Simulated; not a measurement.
# CHAlN (quartet): correlated methods under varied settings

Aim: run CHAlN (quartet) at one geometry under a spread of methods and options, and see what each costs and gives.

Computed with an electronic-structure code, Gaussian basis. Level: the settings change from run to run.

17 further runs of the same task are left out: 4 that didn't finish, 13 set aside as unsound or not needed.

### Step 1. The system

The geometry is a PBE0/def2-TZVP stationary point (not a proven minimum) of the parent state, kept for this charge and spin.

4 atoms, charge 0, spin multiplicity 4.

Atoms are counted from 1 here; the program's logs count them from 0.

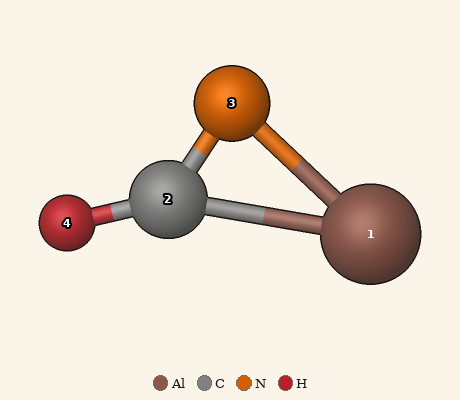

The structure; aluminium brown, carbon grey, nitrogen orange, hydrogen red; atoms are numbered from 1 in the order of the file.

### Step 2. CCSDT(Q) on UHF/STO-3G

in.yaml reads:

```yaml
crystal:
  periodic: [false, false, false]
  atoms:
    - {symbol: Al, position_ang: [0.000000, 0.105264, 1.006952]}
    - {symbol: C, position_ang: [0.000000, 0.485411, -1.119862]}
    - {symbol: N, position_ang: [0.000000, -0.696891, -0.832779]}
    - {symbol: H, position_ang: [0.000000, 1.082252, -2.038110]}
basis:
  gaussian: {orbitals: STO-3G}
magnetization: {spin_polarized: true, initial_magnetization: 3}
correlation: {method: ccsdt_q, electrons: outside_noble_gas}
```

The run is started by

```
$ dft run in.yaml --threads 1 --pin off --events-out ev --progress --plain --max-ram 2393MiB
```

The log of the run:

```text
Functional definition: HF
  name "HF"
  cite "Fock, Z. Phys. 61, 126 (1930) doi:10.1007/BF01340294"
  parent pbe
  exchange = exact_x
  correlation = 0
351 factors; integrals over basis functions are off by at most 3.3e-8 eV
mean field evaluation 1: about -8987.6410 eV, gradient 1.9e1 eV
mean field evaluation 2: about -8987.7356 eV, gradient 1.9e1 eV
mean field evaluation 4: about -8991.8128 eV, gradient 2.4e0 eV
mean field evaluation 8: about -8991.9859 eV, gradient 2.6e-1 eV
mean field evaluation 16: about -8987.6375 eV, gradient 1.9e1 eV
mean field evaluation 32: about -8991.9930 eV, gradient 9.2e-4 eV
mean field evaluation 64: about -8986.7757 eV, gradient 9.6e0 eV
mean field evaluation 96: about -8991.9930 eV, gradient 1.8e-6 eV
mean field evaluation 128: about -8993.3887 eV, gradient 7.7e-2 eV
mean field evaluation 160: about -8991.9905 eV, gradient 2.7e-1 eV
mean field evaluation 192: about -8992.0061 eV, gradient 2.2e-1 eV
mean field evaluation 224: about -8987.5527 eV, gradient 6.8e0 eV
mean field evaluation 256: about -8990.3697 eV, gradient 1.6e-2 eV
mean field evaluation 288: about -8992.1314 eV, gradient 4.5e-2 eV
mean field evaluation 320: about -8990.3720 eV, gradient 8.2e-2 eV
mean field evaluation 352: about -8986.2444 eV, gradient 8.8e0 eV
mean field evaluation 384: about -8987.7495 eV, gradient 1.2e0 eV
mean field evaluation 416: about -8986.9244 eV, gradient 4.4e-2 eV
mean field evaluation 448: about -8986.0297 eV, gradient 3.0e-1 eV
mean field evaluation 480: about -8987.2932 eV, gradient 1.0e1 eV
mean field evaluation 512: about -8988.1752 eV, gradient 5.3e-1 eV
mean field evaluation 544: about -8991.1964 eV, gradient 7.5e0 eV
mean field evaluation 576: about -8990.2386 eV, gradient 2.7e0 eV
mean field evaluation 608: about -8990.2316 eV, gradient 6.6e-1 eV
mean field evaluation 640: about -8991.9537 eV, gradient 1.4e0 eV
mean field evaluation 672: about -8991.9193 eV, gradient 6.3e-1 eV
mean field evaluation 704: about -8987.5983 eV, gradient 7.2e-2 eV
mean field evaluation 736: about -8986.4368 eV, gradient 5.7e0 eV
mean field evaluation 768: about -8990.3697 eV, gradient 1.8e-6 eV
mean field -8993.39599044 eV, -330.5012067058 hartree, gradient 3.1e-6 eV, S^2 3.816436; 16 other end points of the search recorded, 0 dependent functions left out
determinant -8993.39599044 eV, -330.5012067058 hartree, with singles and doubles -8997.47762233 eV, -330.6512039113 hartree
determinant -8993.38792132 eV, -330.5009101713 hartree, with singles and doubles -8997.48639876 eV, -330.6515264393 hartree
determinant -8992.13150887 eV, -330.4547378655 hartree, with singles and doubles -8994.93910233 eV, -330.5579150219 hartree
determinant -8992.02317158 eV, -330.4507565433 hartree, with singles and doubles -8995.85781822 eV, -330.5916772082 hartree
determinant -8991.99295045 eV, -330.4496459372 hartree, with singles and doubles -8995.54761120 eV, -330.5802773104 hartree
determinant -8991.42294469 eV, -330.4286986119 hartree, with singles and doubles -8996.04995313 eV, -330.5987380359 hartree
determinant -8990.36974760 eV, -330.3899943327 hartree, with singles and doubles -8993.86891460 eV, -330.5185863481 hartree
determinant -8990.16895935 eV, -330.3826155006 hartree, with singles and doubles -8993.29599556 eV, -330.4975319617 hartree
determinant -8993.39599044 eV, -330.5012067058 hartree, with singles and doubles -8997.47987018 eV, -330.6512865183 hartree
determinant -8993.38792132 eV, -330.5009101713 hartree, with singles and doubles -8997.48604806 eV, -330.6515135511 hartree
7 core orbitals not correlated: weight in the atoms' cores, before any rotation towards them, 1.000 or more for the frozen orbitals, at most 0.000 for the correlated occupied ones
reference -8993.38792132 eV, -330.5009101713 hartree; 8, 5 occupied and 5, 8 virtual orbitals, 351 factors
second order -3.39278014 eV of doubles, -0.00000000 eV of singles
cycle   1  -3.66784500 eV  change   -2.8e-1 eV  update   8.6e-2
cycle   2  -4.00739363 eV  change   -3.4e-1 eV  update   4.5e-2
cycle   3  -4.16875261 eV  change   -1.6e-1 eV  update   2.6e-2
cycle   4  -4.17885074 eV  change   -1.0e-2 eV  update   1.0e-2
cycle   5  -4.18125911 eV  change   -2.4e-3 eV  update   4.2e-3
cycle   6  -4.18287711 eV  change   -1.6e-3 eV  update   2.1e-3
cycle   7  -4.18288107 eV  change   -4.0e-6 eV  update   1.1e-3
cycle   8  -4.18273697 eV  change    1.4e-4 eV  update   7.5e-4
cycle   9  -4.18328001 eV  change   -5.4e-4 eV  update   5.3e-4
cycle  10  -4.18315687 eV  change    1.2e-4 eV  update   3.8e-4
cycle  11  -4.18325991 eV  change   -1.0e-4 eV  update   2.4e-4
cycle  12  -4.18325352 eV  change    6.4e-6 eV  update   1.3e-4
cycle  13  -4.18318056 eV  change    7.3e-5 eV  update   7.5e-5
cycle  14  -4.18320495 eV  change   -2.4e-5 eV  update   3.6e-5
cycle  15  -4.18320278 eV  change    2.2e-6 eV  update   1.7e-5
cycle  16  -4.18318954 eV  change    1.3e-5 eV  update   9.1e-6
cycle  17  -4.18318416 eV  change    5.4e-6 eV  update   4.7e-6
cycle  18  -4.18317881 eV  change    5.4e-6 eV  update   2.5e-6
cycle  19  -4.18317723 eV  change    1.6e-6 eV  update   1.5e-6
perturbative correction -0.03020217 eV, -0.0011099092 hartree
Total energy: -8997.60130072 eV, -330.6557490082 hartree
```

Run time: 3.3 s. Hardware: 1 thread of Arm Neoverse V2, shared host.

From the report: ⟨S²⟩ of the determinant 3.808 (pure quartet: 3.75); correlation -4.2134 eV; T1 0.032; largest double amplitude 0.16.

### Step 3. CASSCF(3,4)/6-31G

in.yaml: that of step 2 with these lines changed.

```diff
@@ -8,4 +8,4 @@
 basis:
-  gaussian: {orbitals: STO-3G}
-magnetization: {spin_polarized: true, initial_magnetization: 3}
-correlation: {method: ccsdt_q, electrons: outside_noble_gas}
+  gaussian: {orbitals: 6-31G}
+magnetization: {spin_polarized: false, initial_magnetization: 3}
+correlation: {active_space: {window: {electrons: 3, orbitals: 4}}}
```

Same command.

The log of the run:

```text
Functional definition: HF
  name "HF"
  cite "Fock, Z. Phys. 61, 126 (1930) doi:10.1007/BF01340294"
  parent pbe
  exchange = exact_x
  correlation = 0
429 factors; integrals over basis functions are off by at most 2.4e-4 eV
mean field evaluation 1: about -9098.8219 eV, gradient 2.9e1 eV
mean field evaluation 2: about -9098.8310 eV, gradient 2.9e1 eV
mean field evaluation 4: about -9104.0242 eV, gradient 1.0e1 eV
mean field evaluation 8: about -9105.0853 eV, gradient 1.8e-1 eV
mean field evaluation 16: about -9100.4144 eV, gradient 1.7e1 eV
mean field evaluation 32: about -9104.6132 eV, gradient 8.8e0 eV
mean field evaluation 64: about -9105.0466 eV, gradient 1.2e0 eV
mean field -9105.09028796 eV, -334.6058964305 hartree, gradient 2.7e-6 eV, S^2 3.750000; 6 other end points of the search recorded, 0 dependent functions left out
reference -9105.09028796 eV, -334.6058964305 hartree; 15, 12 occupied and 18, 21 virtual orbitals, 429 factors
state -9105.09028796 eV, -334.6058964305 hartree
Total energy: -9105.09028796 eV, -334.6058964305 hartree
```

Run time: 0.57 s. Hardware: 1 thread of Arm Neoverse V2, shared host.

From the report: 4 determinants; active occupations 1.00, 1.00, 1.00, 0.00. With so small a space the active step adds no correlation: the energy is the mean field's.

### Step 4. CCSD(T) on UHF/cc-pVDZ

in.yaml: that of step 3 with these lines changed.

```diff
@@ -8,4 +8,5 @@
 basis:
-  gaussian: {orbitals: 6-31G}
-magnetization: {spin_polarized: false, initial_magnetization: 3}
-correlation: {active_space: {window: {electrons: 3, orbitals: 4}}}
+  gaussian: {orbitals: cc-pVDZ}
+magnetization: {spin_polarized: true, initial_magnetization: 3}
+correlation: {method: ccsd_t, electrons: valence}
+scf: {omitted_lower_state_checks: [cluster_reference]}
```

Launched as before.

The log of the run:

```text
Functional definition: HF
  name "HF"
  cite "Fock, Z. Phys. 61, 126 (1930) doi:10.1007/BF01340294"
  parent pbe
  exchange = exact_x
  correlation = 0
these checks for a lower state are left out or cut short: cluster_reference
494 factors; integrals over basis functions are off by at most 1.2e-3 eV
mean field evaluation 1: about -9100.3056 eV, gradient 2.5e1 eV
mean field evaluation 2: about -9100.4577 eV, gradient 2.5e1 eV
mean field evaluation 4: about -9105.1375 eV, gradient 3.4e0 eV
mean field evaluation 8: about -9105.2461 eV, gradient 1.9e0 eV
mean field evaluation 16: about -9107.5778 eV, gradient 7.1e-3 eV
mean field evaluation 32: about -9106.3508 eV, gradient 6.9e0 eV
mean field evaluation 64: about -9101.7985 eV, gradient 1.1e0 eV
mean field evaluation 96: about -9105.0709 eV, gradient 7.9e-1 eV
mean field evaluation 128: about -9105.2086 eV, gradient 1.1e0 eV
mean field evaluation 160: about -9105.4715 eV, gradient 3.1e0 eV
mean field -9107.57775915 eV, -334.6973093109 hartree, gradient 5.2e-6 eV, S^2 3.779309; 7 other end points of the search recorded, 0 dependent functions left out
7 core orbitals not correlated: weight in the atoms' cores, before any rotation towards them, 1.000 or more for the frozen orbitals, at most 0.000 for the correlated occupied ones
reference -9107.57775915 eV, -334.6973093109 hartree; 8, 5 occupied and 36, 39 virtual orbitals, 494 factors
second order -8.16484442 eV of doubles, -0.00000000 eV of singles
cycle   1  -8.26254968 eV  change   -9.8e-2 eV  update   9.1e-2
cycle   2  -8.59968253 eV  change   -3.4e-1 eV  update   3.5e-2
cycle   3  -8.70031106 eV  change   -1.0e-1 eV  update   2.3e-2
cycle   4  -8.69993542 eV  change    3.8e-4 eV  update   9.7e-3
cycle   5  -8.70297464 eV  change   -3.0e-3 eV  update   4.9e-3
cycle   6  -8.70324121 eV  change   -2.7e-4 eV  update   2.1e-3
cycle   7  -8.70379192 eV  change   -5.5e-4 eV  update   9.8e-4
cycle   8  -8.70378619 eV  change    5.7e-6 eV  update   5.4e-4
cycle   9  -8.70369231 eV  change    9.4e-5 eV  update   2.9e-4
cycle  10  -8.70375675 eV  change   -6.4e-5 eV  update   1.4e-4
cycle  11  -8.70379555 eV  change   -3.9e-5 eV  update   6.2e-5
cycle  12  -8.70379131 eV  change    4.2e-6 eV  update   3.3e-5
cycle  13  -8.70378959 eV  change    1.7e-6 eV  update   1.4e-5
perturbative correction -0.38191673 eV, -0.0140351811 hartree
Total energy: -9116.66346548 eV, -335.0312028598 hartree
Checks for a lower state left out: cluster_reference
```

Wall time 3 s (1 thread of Arm Neoverse V2, shared host).

From the report: ⟨S²⟩ of the determinant 3.779 (pure quartet: 3.75); correlation -9.0857 eV; T1 0.029; largest double amplitude 0.10.

(Part 1 of 2 ends here.)
